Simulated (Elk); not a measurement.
# Magnetic state of SrMn2P2 from several starts

Wanted: the moments of SrMn2P2 and the energy of each order that was tried.

Main program and level: Elk 11.2.3 (patched build); PBE; all-electron APW+lo, Dirac cores, scalar-relativistic bands.

## (1) Set-up

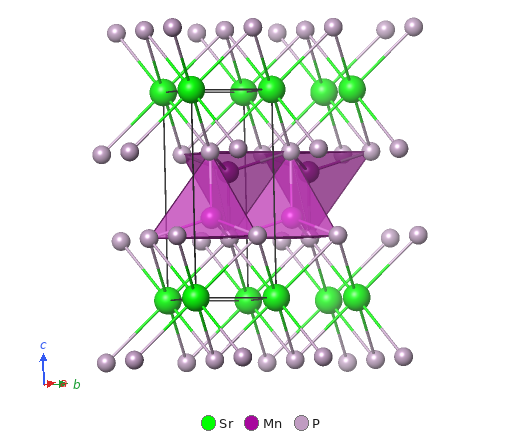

The starting structure, seen slightly off an axis (strontium green, manganese purple, phosphorus pink). 1×2×1 cells are drawn. Some periodic images of atoms are drawn too.

As a file:

```cif
data_structure
_symmetry_space_group_name_H-M 'P 1'
_symmetry_Int_Tables_number 1
_cell_length_a 3.8517
_cell_length_b 3.8517
_cell_length_c 7.1257
_cell_angle_alpha 90.000
_cell_angle_beta 90.000
_cell_angle_gamma 120.000
_cell_volume 91.55
loop_
_atom_site_label
_atom_site_type_symbol
_atom_site_fract_x
_atom_site_fract_y
_atom_site_fract_z
_atom_site_occupancy
Sr1 Sr 0.00000 0.00000 0.00000 1
Mn2 Mn 0.66667 0.33333 0.38777 1
Mn3 Mn 0.33333 0.66667 0.61223 1
P4 P 0.66667 0.33333 0.70594 1
P5 P 0.33333 0.66667 0.29406 1
```

The cell comes from a database of computed structures and need not be the stable phase.

## (2) Run 1 (ferro ++)

Parallel moments need no larger cell; this start tests for a ferromagnetic state only.

Moments are seeded by fields in the spheres (the last three columns under atoms), set against the wanted direction and reduced each loop.

elk.in reads:

```
tasks
  0
  33
  73

xctype
  20

reducebf
  0.5

epsengy
  1e-05

maxscl
  100

rgkmax
  7.0

nempty
  12

swidth
  0.003

lmaxi
  3

spinpol
  .true.

sppath
  './'

avec
  7.27870795991 0.00000000000 0.00000000000
  -3.63935397995 6.30354600004 0.00000000000
  0.00000000000 0.00000000000 13.46571026337

atoms
  3
  'Sr.in'
  1
  0.0000000000 0.0000000000 0.0000000000   0.000000 0.000000 0.000000
  'Mn.in'
  2
  0.6666666700 0.3333333300 0.3877740000   0.000000 0.000000 -0.175000
  0.3333333300 0.6666666700 0.6122260000   0.000000 0.000000 -0.175000
  'P.in'
  2
  0.6666666700 0.3333333300 0.7059410000   0.000000 0.000000 0.000000
  0.3333333300 0.6666666700 0.2940590000   0.000000 0.000000 0.000000

ngridk
  8 8 4

plot3d
  0 0 0
  1 0 0
  0 1 0
  0 0 1
  20 20 36
```

Command:

```sh
OMP_NUM_THREADS=2 elk
```

Numbers of over 12 decimals in the logs are rounded to 6 here.

What it wrote:

```text
Warning(gndstate): core states of species 3 leak from the muffin-tin :   0.8762821265E-03

--- INFO.OUT ---
┌─────────────────────────┐
│ Elk code version 11.2.3 │
└─────────────────────────┘

All units are atomic (Hartree, Bohr, etc.)

┌─────────────────────────────────────────────────┐
│ Ground-state run starting from atomic densities │
└─────────────────────────────────────────────────┘

Lattice vectors :
   7.278707960       0.000000000       0.000000000
  -3.639353980       6.303546000       0.000000000
   0.000000000       0.000000000       13.46571026

Reciprocal lattice vectors :
  0.8632281089      0.4983849810      -0.000000000
   0.000000000      0.9967699620       0.000000000
   0.000000000      -0.000000000      0.4666063048

Unit cell volume      :    617.8292806
Brillouin zone volume :   0.4014866586

Muffin-tin inner radius fraction :   0.1000000000E-01

Nuclei treated as point charges

Species : 1 (Sr)
 parameters loaded from : Sr.in
 name : strontium
 nuclear charge    :   -38.00000000
 electronic charge :    38.00000000
 atomic mass :    159721.4892
 muffin-tin radius :    2.600000000
 number of radial points in muffin-tin :   1193
 inner part over the whole radius :   0.9909106339E-02
 number on inner part of muffin-tin    :    847
 approximate nuclear radius :   0.8067967193E-04
 number of mesh points to nuclear radius :    415
 atomic positions (lattice), magnetic fields (Cartesian) :
  1 :   0.00000000  0.00000000  0.00000000    0.00000000  0.00000000  0.00000000

Species : 2 (Mn)
 parameters loaded from : Mn.in
 name : manganese
 nuclear charge    :   -25.00000000
 electronic charge :    25.00000000
 atomic mass :    100145.9370
 muffin-tin radius :    2.209223289
 number of radial points in muffin-tin :    993
 inner part over the whole radius :   0.9885921301E-02
 number on inner part of muffin-tin    :    698
 approximate nuclear radius :   0.7074591925E-04
 number of mesh points to nuclear radius :    332
 atomic positions (lattice), magnetic fields (Cartesian) :
  1 :  -0.33333333  0.33333333  0.38777400    0.00000000  0.00000000 -0.17500000
  2 :   0.33333333 -0.33333333 -0.38777400    0.00000000  0.00000000 -0.17500000

Species : 3 (P)
 parameters loaded from : P.in
 name : phosphorus
 nuclear charge    :   -15.00000000
 electronic charge :    15.00000000
 atomic mass :    56461.71230
 muffin-tin radius :    2.025121348
 number of radial points in muffin-tin :    793
 inner part over the whole radius :   0.9854957698E-02
 number on inner part of muffin-tin    :    552
 approximate nuclear radius :   0.6081821256E-04
 number of mesh points to nuclear radius :    250
 atomic positions (lattice), magnetic fields (Cartesian) :
  1 :  -0.33333333  0.33333333 -0.29405900    0.00000000  0.00000000  0.00000000
  2 :   0.33333333 -0.33333333  0.29405900    0.00000000  0.00000000  0.00000000

Total number of atoms per unit cell :    5
Total muffin-tin volume :    233.5312778
 ratio of muffin-tin to unit cell volume :   0.3779867435

Spin treatment :
 spin-polarised
 global magnetic field (Cartesian) :    0.000000000       0.000000000       0.000000000
 collinear magnetisation in z-direction

Number of Bravais lattice symmetries :   24
Number of crystal symmetries         :   12
Crystal has inversion symmetry
Real symmetric eigensolver will be used

k-point grid :      8     8     4
k-point offset :    0.000000000       0.000000000       0.000000000
k-point set is reduced with full crystal symmetry group
Total number of k-points :       35

Muffin-tin radius times maximum |G+k| :    7.000000000
 using average radius
Maximum |G+k| for APW functions       :    3.162072684
Maximum (1/2)|G+k|²                   :    4.999351829
Maximum |G| for potential and density :    12.00000000
Constant for pseudocharge density :    8
 order of it for each species :   15  15  15
 order of it for pair densities of each species (exact exchange by exxq0 0: 15) :   13  10   7
Radial integration step length :    1

G-vector grid sizes :     28    28    54
Number of G-vectors :    17979

Maximum angular momentum used for
 APW functions            :    8
 outer part of muffin-tin :    6
 inner part of muffin-tin :    3

Total nuclear charge    :   -118.0000000
Total core charge       :    68.00000000
Total valence charge    :    50.00000000
Total excess charge     :    0.000000000
Total electronic charge :    118.0000000

Effective Wigner radius, rₛ :    1.077207305

Number of empty states         :     60
Total number of valence states :    172
Total number of core states    :     68

Third-order local-orbitals added for an l without core states : T
Total number of local-orbitals :     64

Exchange-correlation functional :     20     0     0
 Perdew-Burke-Ernzerhof, Phys. Rev. Lett. 77, 3865 (1996)
 gradient requirement :    1
 generalised gradient approximation (GGA)

Smearing type :    3
 Fermi-Dirac
Smearing width :   0.3000000000E-02
Effective electronic temperature (K) :    947.3250744

Mixing type :    3
 Broyden mixing, J. Phys. A: Math. Gen. 17, L317 (1984)

Kohn-Sham potential initialised from atomic data

┌──────────────────────────────┐
│ Self-consistent loop started │
└──────────────────────────────┘

┌─────────────────┐
│ Loop number : 1 │
└─────────────────┘

Energies :
 Fermi                       :     0.159115
 sum of occupied eigenvalues :     -3605.3729970779
 electron kinetic            :      6308.4937052434
 core electron kinetic       :      6006.1736447366
 Coulomb                     :     -12234.606985916
 Coulomb potential           :     -9566.2998512064
 nuclear-nuclear             :     -836.49162167541
 electron-nuclear            :     -13249.663949633
 Hartree                     :      1851.5485853920
 Madelung                    :     -7451.4570603132
 xc potential                :     -347.35625519849
 xc effective B-field        :    -0.193573
 external B-field            :      0.000000
 exchange                    :     -251.24729540651
 correlation                 :     -5.379155
 electron entropic           :    -0.25551700532597E-02
 total energy                :     -6182.7422865903
 (external B-field energy excluded from total)

Density of states at Fermi energy :    82.72983923
 (states/Hartree/unit cell)

Estimated indirect band gap :   0.4577797827E-03
 from k-point 10 to k-point 6
Estimated direct band gap   :   0.5749809211E-02
 at k-point 10

Charges :
 core                        :    68.00000000
 valence                     :    50.00000000
 interstitial                :    8.699332359
 muffin-tins (core leakage)
  species : 1 (Sr)
   atom 1                    :    35.91316971     (  0.2902403397E-04)
  species : 2 (Mn)
[...]
atom 2                    :    2.202637886
  species : 3 (P)
   atom 1                    :  -0.7420773154E-01
   atom 2                    :  -0.7420773154E-01
 total in muffin-tins        :    4.257169195
 total moment                :    4.410977338

┌─────────────────┐
│ Loop number : 2 │
└─────────────────┘

Energies :
 Fermi                       :     0.160920
 sum of occupied eigenvalues :     -3605.2350698588
 electron kinetic            :      6309.9225919751
 core electron kinetic       :      6005.9507681515
 Coulomb                     :     -12234.454620994
 Coulomb potential           :     -9566.5801063593
 nuclear-nuclear             :     -836.49162167541
 electron-nuclear            :     -13249.074232042
 Hartree                     :      1851.1112327242
 Madelung                    :     -7451.1645678139
 xc potential                :     -348.39429663981
 xc effective B-field        :    -0.193295
 external B-field            :      0.000000
 exchange                    :     -251.22464544150
 correlation                 :     -5.379067
 electron entropic           :    -0.25847313293532E-02
 total energy                :     -6181.1383260701
 (external B-field energy excluded from total)

Density of states at Fermi energy :    83.98189062
 (states/Hartree/unit cell)

Estimated indirect band gap :   0.4687420227E-03
 from k-point 8 to k-point 6
Estimated direct band gap   :   0.6022861688E-02
 at k-point 10

Charges :
 core                        :    68.00000000
 valence                     :    50.00000000
 interstitial                :    8.720395901
 muffin-tins (core leakage)
  species : 1 (Sr)
   atom 1                    :    35.91955912     (  0.2901075783E-04)
  species : 2 (Mn)
   atom 1                    :    23.67870342     ( -0.2199023879E-06)
   atom 2                    :    23.67870342     ( -0.2199023879E-06)
  species : 3 (P)
   atom 1                    :    13.00131907     (  0.8911284173E-03)
   atom 2                    :    13.00131907     (  0.8911284173E-03)
 total in muffin-tins        :    109.2796041
 total calculated charge     :    117.9979490
 total charge                :    118.0000000
 error                       :   0.2050995147E-02

Moments :
 interstitial                :   0.1545150948
 muffin-tins
  species : 1 (Sr)
   atom 1                    :   0.2605988698E-03
  species : 2 (Mn)
   atom 1                    :    2.200741360
   atom 2                    :    2.200741360
  species : 3 (P)
   atom 1                    :  -0.7417043373E-01
   atom 2                    :  -0.7417043373E-01
 total in muffin-tins        :    4.253402451
 total moment                :    4.407917545

RMS change in Kohn-Sham potential (target) :    4.051072613     (  0.1000000000E-05)
Absolute change in total energy (target)   :    1.603960520     (  0.1000000000E-04)

[... loops 3 to 20 left out ...]

┌──────────────────┐
│ Loop number : 21 │
└──────────────────┘

Energies :
 Fermi                       :     0.274959
 sum of occupied eigenvalues :     -3593.7922920349
 electron kinetic            :      6308.2107105669
 core electron kinetic       :      6005.4900859948
 Coulomb                     :     -12233.277253260
 Coulomb potential           :     -9569.0463443781
 nuclear-nuclear             :     -836.49162167541
 electron-nuclear            :     -13244.139720922
 Hartree                     :      1847.3540893377
 Madelung                    :     -7448.7540810710
 xc potential                :     -332.78409795571
 xc effective B-field        :    -0.172561
 external B-field            :      0.000000
 exchange                    :     -251.01090094566
 correlation                 :     -5.383148
 electron entropic           :    -0.28526975321248E-02
 total energy                :     -6181.4634440597
 (external B-field energy excluded from total)

Density of states at Fermi energy :    96.28026453
 (states/Hartree/unit cell)

Estimated indirect band gap :   0.8792465296E-03
 from k-point 6 to k-point 28
Estimated direct band gap   :   0.5419231176E-02
 at k-point 34

Charges :
 core                        :    68.00000000
 valence                     :    50.00000000
 interstitial                :    9.034032897
 muffin-tins (core leakage)
  species : 1 (Sr)
   atom 1                    :    36.04966486     (  0.2855324635E-04)
  species : 2 (Mn)
   atom 1                    :    23.53028559     ( -0.2199028994E-06)
   atom 2                    :    23.53028559     ( -0.2199028994E-06)
  species : 3 (P)
   atom 1                    :    12.92786553     (  0.8762820393E-03)
   atom 2                    :    12.92786553     (  0.8762820393E-03)
 total in muffin-tins        :    108.9659671
 total calculated charge     :    117.9979893
 total charge                :    118.0000000
 error                       :   0.2010675081E-02

Moments :
 interstitial                :   0.1985522580
 muffin-tins
  species : 1 (Sr)
   atom 1                    :   0.5958328192E-03
  species : 2 (Mn)
   atom 1                    :    2.059510690
   atom 2                    :    2.059510690
  species : 3 (P)
   atom 1                    :  -0.9102614655E-01
   atom 2                    :  -0.9102614655E-01
 total in muffin-tins        :    3.937564919
 total moment                :    4.136117177

RMS change in Kohn-Sham potential (target) :   0.4644068331E-06 (  0.1000000000E-05)
Absolute change in total energy (target)   :   0.1464086381E-06 (  0.1000000000E-04)

Convergence targets achieved

┌──────────────────┐
│ Loop number : 22 │
└──────────────────┘

Energies :
 Fermi                       :     0.274959
 sum of occupied eigenvalues :     -3593.7922907218
 electron kinetic            :      6308.2107194475
 core electron kinetic       :      6005.4900824305
 Coulomb                     :     -12233.277264588
 Coulomb potential           :     -9569.0463544956
 nuclear-nuclear             :     -836.49162167541
 electron-nuclear            :     -13244.139732967
 Hartree                     :      1847.3540900552
 Madelung                    :     -7448.7540873399
 xc potential                :     -332.78409269020
 xc effective B-field        :    -0.172563
 external B-field            :      0.000000
 exchange                    :     -251.01090257927
 correlation                 :     -5.383148
 electron entropic           :    -0.28526704805591E-02
 total energy                :     -6181.4634479665
 (external B-field energy excluded from total)

Density of states at Fermi energy :    96.27915995
 (states/Hartree/unit cell)

Estimated indirect band gap :   0.8792738216E-03
 from k-point 6 to k-point 28
Estimated direct band gap   :   0.5420246472E-02
 at k-point 34

Charges :
 core                        :    68.00000000
 valence                     :    50.00000000
 interstitial                :    9.034033853
 muffin-tins (core leakage)
  species : 1 (Sr)
   atom 1                    :    36.04966584     (  0.2855324341E-04)
  species : 2 (Mn)
   atom 1                    :    23.53028502     ( -0.2199031339E-06)
   atom 2                    :    23.53028502     ( -0.2199031339E-06)
  species : 3 (P)
   atom 1                    :    12.92786513     (  0.8762821265E-03)
   atom 2                    :    12.92786513     (  0.8762821265E-03)
 total in muffin-tins        :    108.9659661
 total calculated charge     :    117.9979893
 total charge                :    118.0000000
 error                       :   0.2010675941E-02

Moments :
 interstitial                :   0.1985710996
 muffin-tins
  species : 1 (Sr)
   atom 1                    :   0.5994145768E-03
  species : 2 (Mn)
   atom 1                    :    2.059523119
   atom 2                    :    2.059523119
  species : 3 (P)
   atom 1                    :  -0.9102744600E-01
   atom 2                    :  -0.9102744600E-01
 total in muffin-tins        :    3.937590762
 total moment                :    4.136161861

┌──────────────────────────────┐
│ Self-consistent loop stopped │
└──────────────────────────────┘

Warning : core states of species 3 leak from the muffin-tin :   0.8762821265E-03

Wrote STATE.OUT
```

Run time: 7.1 min. Hardware: 2 threads of Arm Neoverse V2, shared host; peak memory 0.3 GiB; 14 min of CPU time.

Spin moment in the muffin-tin sphere by atom:

```csv
atom,spin moment in the muffin-tin sphere (μB)
Sr1,0.00
Mn2,2.06
Mn3,2.06
P4,-0.09
P5,-0.09
```

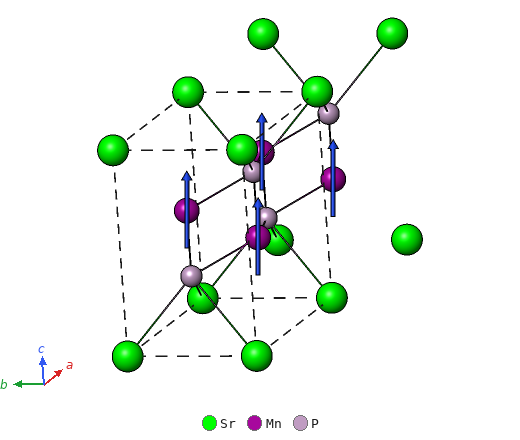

Spin moment in the muffin-tin sphere as arrows, the longest 2.06 μB. Up and down stand for the sign. Arrows give size and sign along the axis of quantisation, drawn up and down the page. Bonds to atoms that aren't drawn are left out. 2×1×1 cells are drawn. Some periodic images of atoms are drawn too.

This step gave:

| Item | Value |
| --- | --- |
| density of states at the Fermi level | 3.538 states/eV/cell |
| moment between the spheres | 0.1986 μB |
| magnetization | 4.136 μB |
| final state | ferromagnetic |

After 22 cycles the largest moment stands at 2.06 μB.

(Part 1 of 3 ends here.)

[Logs and program files are shortened in this print: banners, set-up blocks, solver, clock and traceback lines can be left out without a mark of their own.]

[Logs are printed without paths, hosts, clocks, repeated set-up lines and the standing remarks that a program may print on its own settings, such as how far it seeks lower states.]

[Hosts, paths, dates, database ids (printed as entryN), source tags and the programs' standing remarks are cut or masked in the printed files.]

[Where a cell is said to come from a database of computed structures, the database is the Materials Project.]
